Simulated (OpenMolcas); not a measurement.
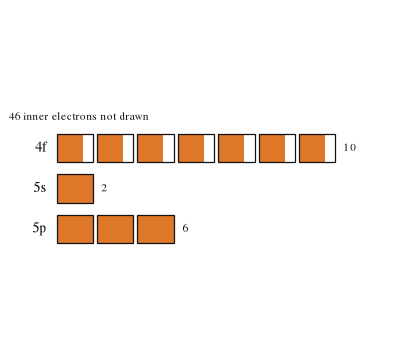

The outer shells of the leading configuration of the lowest level: a box for each of the 2l + 1 orbitals, shaded by the share of the shell that is filled, with the electron count at the right.

# Multiconfigurational calculation for Dy²⁺ (part 1 of 2)

Dy²⁺, among 7 point charges of −0.25 e at 2.39 Å, pentagonal bipyramid (D5h), axial distortion 0.86, whose field is part of the energies. Computed at this level: state-averaged CASSCF, active space 10 electrons in the shell 4f, basis ANO-RCC-VDZP, DKH2 scalar Hamiltonian, spin-orbit coupling by RASSI with atomic mean-field integrals (OpenMolcas).

### Input
```
&GATEWAY
Coord
1

Dy 0.0 0.0 0.0
Basis=ANO-RCC-VDZP
Group=NoSym
NoMove
AngMom=0.0 0.0 0.0
AMFI
XField
7 Angstrom 0
2.390000 0.000000 0.000000 -0.250000
0.738551 2.273025 0.000000 -0.250000
-1.933551 1.404807 0.000000 -0.250000
-1.933551 -1.404807 0.000000 -0.250000
0.738551 -2.273025 0.000000 -0.250000
0.000000 0.000000 2.055400 -0.250000
0.000000 0.000000 -2.055400 -0.250000
&SEWARD
&RASSCF
FileOrb=start.orb
Symmetry=1
Spin=5
nActEl=10 0 0
Inactive=27
Ras2=7
CIRoot=35 35 1
SDav=35
CIMx=300
Iter=120 100
PrWF=0.3
OrbListing=Nothing
MaxOrb=0
>>> COPY $Project.JobIph JOB001
&RASSCF
FileOrb=start.orb
Symmetry=1
Spin=3
nActEl=10 0 0
Inactive=27
Ras2=7
CIRoot=162 162 1
SDav=210
CIMx=300
Iter=120 100
PrWF=0.3
OrbListing=Nothing
MaxOrb=0
CIOnly
>>> COPY $Project.JobIph JOB002
&RASSCF
FileOrb=start.orb
Symmetry=1
Spin=1
nActEl=10 0 0
Inactive=27
Ras2=7
CIRoot=162 162 1
SDav=196
CIMx=300
Iter=120 100
PrWF=0.3
OrbListing=Nothing
MaxOrb=0
CIOnly
>>> COPY $Project.JobIph JOB003
&RASSI
NrOfJobIphs=3 32 106 31
1 2 3 4 5 6 7 8 9 10 11 12 13 14 15 16 17 18 19 20 21 22 23 24 25 26 27
28 29 30 31 32
1 2 3 4 5 6 7 8 9 10 11 12 13 14 15 16 17 18 19 20 21 22 23 24 25 26 27
28 29 30 31 32 33 34 35 36 37 38 39 40 41 42 43 44 45 46 47 48 49 50 51
52 53 54 55 56 57 58 59 60 61 62 63 64 65 66 67 68 69 70 71 72 73 74 75
76 77 78 79 80 81 82 83 84 85 86 87 88 89 90 91 92 93 94 95 96 97 98 99
100 101 102 103 104 105 106
1 2 3 4 5 6 7 8 9 10 11 12 13 14 15 16 17 18 19 20 21 22 23 24 25 26 27
28 29 30 31
IphNames
JOB001
JOB002
JOB003
EJob
SpinOrbit
DIPRint=1.0
SOCoupling=1000.0
Subsets=2
Property=9
'ANGMOM' 1 'ANGMOM' 2 'ANGMOM' 3 'MLTPL  1' 1 'MLTPL  1' 2 'MLTPL  1' 3
'AMFI' 1 'AMFI' 2 'AMFI' 3
SOProperty=3
'ANGMOM' 1 'ANGMOM' 2 'ANGMOM' 3
```

The file start.orb holds starting orbitals from an earlier step. A driver script formed the levels outside the program, from RASSI's spin-orbit matrix and the active-space energies, averaged over the components of each term or state.

Hardware: 1 thread of Arm Neoverse V1, 24 GiB of memory available, shared host.

Command:
```bash
OMP_NUM_THREADS=1 MOLCAS_MEM=2252 MOLCAS_PROJECT=a pymolcas a.inp > a.log  # once for each step of the input, in one work folder
```

### The program's output (extracts)
```
--- SEWARD ---
Basis set label: DY.ANO-RCC...7S6P4D2F1G.

      Electronic valence basis set:
      ------------------
      Associated Effective Charge  66.000000 au
      Associated Actual Charge     66.000000 au
      Nuclear Model: Point charge

      Shell  nPrim  nBasis  Cartesian Spherical Contaminant
         s      25       7        X
         p      22       6        X
         d      15       4                 X
         f      11       2                 X
         g       4       1                 X
                  Relativistic Douglas-Kroll-Hess integrals:
                    - DKH order of Hamiltonian: 2
                    - DKH order of Properties : 0
                  Atomic mean-field integrals
--- RASSCF ---
Wave function specifications:
      -----------------------------

      Number of closed shell electrons          54
      Number of electrons in active shells      10
      Max number of holes in RAS1 space          0
      Max nr of electrons in RAS3 space          0
      Number of inactive orbitals               27
      Number of active orbitals                  7
      Number of secondary orbitals              34
      Spin quantum number                      2.0
      State symmetry                             1
Orbital specifications:
      -----------------------

      Symmetry species                           1
                                                 a
      Frozen orbitals                            0
      Inactive orbitals                         27
      Active orbitals                            7
      RAS1 orbitals                              0
      RAS2 orbitals                              7
      RAS3 orbitals                              0
      Secondary orbitals                        34
      Deleted orbitals                           0
      Number of basis functions                 68
      Number of CSFs                            35
      Number of root(s) required                35
      Iter CI   SX   CI       RASSCF       Energy    max ROT     max BLB   max BLB  Level Ln srch  Step   QN
          iter iter root      energy       change     param      element    value   shift minimum  type update
 Nr of preliminary CI iterations:   1
      Total energies have been shifted. Add               -12000.00 au
        1   1    9    0  -146.49348401    0.00E+00  -2.66E-02   29  54 1 -1.11E-01*  0.37   0.00    SX    NO
        2   1    8    0  -146.49569189   -2.21E-03* -2.66E-02   31  56 1  1.07E-01*  0.19   0.00    SX    NO
        3   1    9    0  -146.49233690    3.35E-03* -2.90E-02   29  54 1 -1.21E-01*  0.39   0.00    SX    NO
        4   1    8    0  -146.49139955    9.37E-04*  3.12E-02   31  56 1  1.26E-01*  0.18   0.00    SX    NO
        5   1    9    0  -146.48659969    4.80E-03*  1.09E-02   29  54 1 -1.40E-01*  0.41   0.47    LS   YES
        6   1    8    0  -146.50643349   -1.98E-02*  1.11E-02   29  54 1 -4.88E-02*  0.33   1.52    SX   YES
        7   1    8    0  -146.50673211   -2.99E-04* -1.07E-02   28  53 1  4.59E-02*  0.24   0.52    SX   YES
        8   1    8    0  -146.50679402   -6.19E-05*  1.04E-02   29  54 1 -4.52E-02*  0.32   0.50    SX   YES
        9   1    8    0  -146.50700207   -2.08E-04* -1.01E-02   29  54 1  4.32E-02*  0.25   0.51    SX   YES
       10   1    8    0  -146.50703033   -2.83E-05*  9.86E-03   29  54 1 -4.28E-02*  0.32   0.50    SX   YES
       11   1    8    0  -146.50718802   -1.58E-04*  9.66E-03   29  54 1  4.13E-02*  0.25   0.51    SX   YES
       12   1    8    0  -146.50719594   -7.92E-06*  9.49E-03   29  54 1 -4.11E-02*  0.32   0.50    SX   YES
       13   1    8    0  -146.50732123   -1.25E-04*  9.33E-03   29  54 1  3.98E-02*  0.25   0.51    SX   YES
       14   1    8    0  -146.50731612    5.11E-06*  6.54E-03   29  54 1 -3.97E-02*  0.32   0.50    SX   YES
       15   1    8    0  -146.50881895   -1.50E-03* -1.88E-03   29  54 1  1.59E-02*  0.27   0.71    QN   YES
       16   1    5    0  -146.50910648   -2.88E-04*  2.09E-05   29  54 1 -1.11E-04*  0.28   0.99    QN   YES
       17   1    5    0  -146.50910650   -2.27E-08* -1.57E-05   34  47 1  1.42E-05   0.28   1.10    QN   YES
       18   1    4    0  -146.50910650   -1.07E-09  -2.13E-05   34  47 1  9.73E-06   0.28   1.71    QN   YES
      Convergence after 18 iterations
       19   1    4    0  -146.50910650   -5.60E-10  -2.13E-05   25  37 1  5.51E-06   0.28   1.71    QN   YES
      Natural orbitals and occupation numbers for root  1
      sym 1:   1.500000   1.500000   1.500042   1.000000   1.499958   1.500000   1.500000
      Natural orbitals and occupation numbers for root  2
      sym 1:   1.500000   1.500000   1.499958   1.000000   1.500042   1.500000   1.500000
      Natural orbitals and occupation numbers for root  3
      sym 1:   1.228594   1.234516   1.765485   1.238616   1.765485   1.532790   1.234514
::    RASSCF root number  1 Total energy: -12146.58423512
::    RASSCF root number  2 Total energy: -12146.58423512
::    RASSCF root number  3 Total energy: -12146.58384909
::    RASSCF root number  4 Total energy: -12146.58384909
::    RASSCF root number  5 Total energy: -12146.58384620
::    RASSCF root number  6 Total energy: -12146.58384620
::    RASSCF root number  7 Total energy: -12146.58383924
::    RASSCF root number  8 Total energy: -12146.58381382
::    RASSCF root number  9 Total energy: -12146.58381382
::    RASSCF root number 10 Total energy: -12146.58376010
::    RASSCF root number 11 Total energy: -12146.58376002
::    RASSCF root number 12 Total energy: -12146.58374356
::    RASSCF root number 13 Total energy: -12146.58374356
::    RASSCF root number 14 Total energy: -12146.50947870
::    RASSCF root number 15 Total energy: -12146.50924672
::    RASSCF root number 16 Total energy: -12146.50924672
::    RASSCF root number 17 Total energy: -12146.50911075
::    RASSCF root number 18 Total energy: -12146.50895308
::    RASSCF root number 19 Total energy: -12146.50895308
::    RASSCF root number 20 Total energy: -12146.50894601
::    RASSCF root number 21 Total energy: -12146.50894601
::    RASSCF root number 22 Total energy: -12146.46669376
::    RASSCF root number 23 Total energy: -12146.46669376
::    RASSCF root number 24 Total energy: -12146.46662956
::    RASSCF root number 25 Total energy: -12146.46662956
::    RASSCF root number 26 Total energy: -12146.46624659
::    RASSCF root number 27 Total energy: -12146.46624659
::    RASSCF root number 28 Total energy: -12146.46612189
::    RASSCF root number 29 Total energy: -12146.46612189
::    RASSCF root number 30 Total energy: -12146.46604495
--- RASSCF ---
Wave function specifications:
      -----------------------------

      Number of closed shell electrons          54
      Number of electrons in active shells      10
      Max number of holes in RAS1 space          0
      Max nr of electrons in RAS3 space          0
      Number of inactive orbitals               27
      Number of active orbitals                  7
      Number of secondary orbitals              34
      Spin quantum number                      1.0
      State symmetry                             1
Orbital specifications:
      -----------------------

      Symmetry species                           1
                                                 a
      Frozen orbitals                            0
      Inactive orbitals                         27
      Active orbitals                            7
      RAS1 orbitals                              0
      RAS2 orbitals                              7
      RAS3 orbitals                              0
      Secondary orbitals                        34
      Deleted orbitals                           0
      Number of basis functions                 68
      Number of CSFs                           210
      Number of root(s) required               162
      Iter CI   SX   CI       RASSCF       Energy    max ROT     max BLB   max BLB  Level Ln srch  Step   QN
          iter iter root      energy       change     param      element    value   shift minimum  type update
 Nr of preliminary CI iterations:   1
        1   1    0    0-12146.40790486    0.00E+00   0.00E+00   30  55 1 -9.02E-03*  0.00   0.00    SX    NO
      Natural orbitals and occupation numbers for root  1
      sym 1:   1.447074   1.437050   1.398081   1.435591   1.398081   1.447074   1.437050
      Natural orbitals and occupation numbers for root  2
      sym 1:   1.447416   1.460567   1.400043   1.401852   1.447264   1.434368   1.408490
      Natural orbitals and occupation numbers for root  3
      sym 1:   1.460567   1.447416   1.408490   1.447264   1.401852   1.434368   1.400043
::    RASSCF root number  1 Total energy: -12146.49523649
::    RASSCF root number  2 Total energy: -12146.49523301
::    RASSCF root number  3 Total energy: -12146.49523301
::    RASSCF root number  4 Total energy: -12146.49522248
::    RASSCF root number  5 Total energy: -12146.49522248
::    RASSCF root number  6 Total energy: -12146.49520725
::    RASSCF root number  7 Total energy: -12146.49520725
::    RASSCF root number  8 Total energy: -12146.49520466
::    RASSCF root number  9 Total energy: -12146.49520466
::    RASSCF root number 10 Total energy: -12146.49518070
::    RASSCF root number 11 Total energy: -12146.49518070
::    RASSCF root number 12 Total energy: -12146.49515735
::    RASSCF root number 13 Total energy: -12146.49515719
::    RASSCF root number 14 Total energy: -12146.49515173
::    RASSCF root number 15 Total energy: -12146.49515173
::    RASSCF root number 16 Total energy: -12146.47074362
::    RASSCF root number 17 Total energy: -12146.47074353
::    RASSCF root number 18 Total energy: -12146.47041671
::    RASSCF root number 19 Total energy: -12146.47040251
::    RASSCF root number 20 Total energy: -12146.47040251
::    RASSCF root number 21 Total energy: -12146.47037676
::    RASSCF root number 22 Total energy: -12146.47037676
::    RASSCF root number 23 Total energy: -12146.47035701
::    RASSCF root number 24 Total energy: -12146.47035701
::    RASSCF root number 25 Total energy: -12146.47031073
::    RASSCF root number 26 Total energy: -12146.47031073
::    RASSCF root number 27 Total energy: -12146.46103874
::    RASSCF root number 28 Total energy: -12146.46103874
::    RASSCF root number 29 Total energy: -12146.46096645
::    RASSCF root number 30 Total energy: -12146.46096645
--- RASSCF ---
Wave function specifications:
      -----------------------------

      Number of closed shell electrons          54
      Number of electrons in active shells      10
      Max number of holes in RAS1 space          0
      Max nr of electrons in RAS3 space          0
      Number of inactive orbitals               27
      Number of active orbitals                  7
      Number of secondary orbitals              34
      Spin quantum number                      0.0
      State symmetry                             1
Orbital specifications:
      -----------------------

      Symmetry species                           1
                                                 a
      Frozen orbitals                            0
      Inactive orbitals                         27
      Active orbitals                            7
      RAS1 orbitals                              0
      RAS2 orbitals                              7
      RAS3 orbitals                              0
      Secondary orbitals                        34
      Deleted orbitals                           0
      Number of basis functions                 68
      Number of CSFs                           196
      Number of root(s) required               162
      Iter CI   SX   CI       RASSCF       Energy    max ROT     max BLB   max BLB  Level Ln srch  Step   QN
          iter iter root      energy       change     param      element    value   shift minimum  type update
 Nr of preliminary CI iterations:   1
        1   1    0    0-12146.33276730    0.00E+00   0.00E+00   30  55 1 -1.53E-02*  0.00   0.00    SX    NO
      Natural orbitals and occupation numbers for root  1
      sym 1:   1.567646   1.331276   1.586035   1.030087   1.567646   1.331276   1.586034
      Natural orbitals and occupation numbers for root  2
      sym 1:   1.519546   1.588237   1.785794   1.102219   1.358547   1.378471   1.267186
      Natural orbitals and occupation numbers for root  3
      sym 1:   1.785794   1.358547   1.267186   1.102219   1.588237   1.519546   1.378472
::    RASSCF root number  1 Total energy: -12146.44109762
::    RASSCF root number  2 Total energy: -12146.44108371
::    RASSCF root number  3 Total energy: -12146.44108371
::    RASSCF root number  4 Total energy: -12146.44104791
::    RASSCF root number  5 Total energy: -12146.44104791
::    RASSCF root number  6 Total energy: -12146.44100542
::    RASSCF root number  7 Total energy: -12146.44100542
::    RASSCF root number  8 Total energy: -12146.44097325
::    RASSCF root number  9 Total energy: -12146.44097325
::    RASSCF root number 10 Total energy: -12146.44095832
::    RASSCF root number 11 Total energy: -12146.44095831
::    RASSCF root number 12 Total energy: -12146.44094113
::    RASSCF root number 13 Total energy: -12146.44094113
::    RASSCF root number 14 Total energy: -12146.44085726
::    RASSCF root number 15 Total energy: -12146.44085726
::    RASSCF root number 16 Total energy: -12146.44058589
::    RASSCF root number 17 Total energy: -12146.44058589
::    RASSCF root number 18 Total energy: -12146.42487019
::    RASSCF root number 19 Total energy: -12146.42487019
::    RASSCF root number 20 Total energy: -12146.42471281
::    RASSCF root number 21 Total energy: -12146.42471281
::    RASSCF root number 22 Total energy: -12146.42445575
::    RASSCF root number 23 Total energy: -12146.41272331
::    RASSCF root number 24 Total energy: -12146.41272331
::    RASSCF root number 25 Total energy: -12146.41237306
::    RASSCF root number 26 Total energy: -12146.41224956
::    RASSCF root number 27 Total energy: -12146.41224956
::    RASSCF root number 28 Total energy: -12146.41203010
::    RASSCF root number 29 Total energy: -12146.41203010
::    RASSCF root number 30 Total energy: -12146.41200728
```

(Continued in part 2.) Outcome of the run: converged.

Timing: the OpenMolcas run behind this took 93 s of wall time on one thread of Arm Neoverse V1. The machine was shared, so the time is rough.
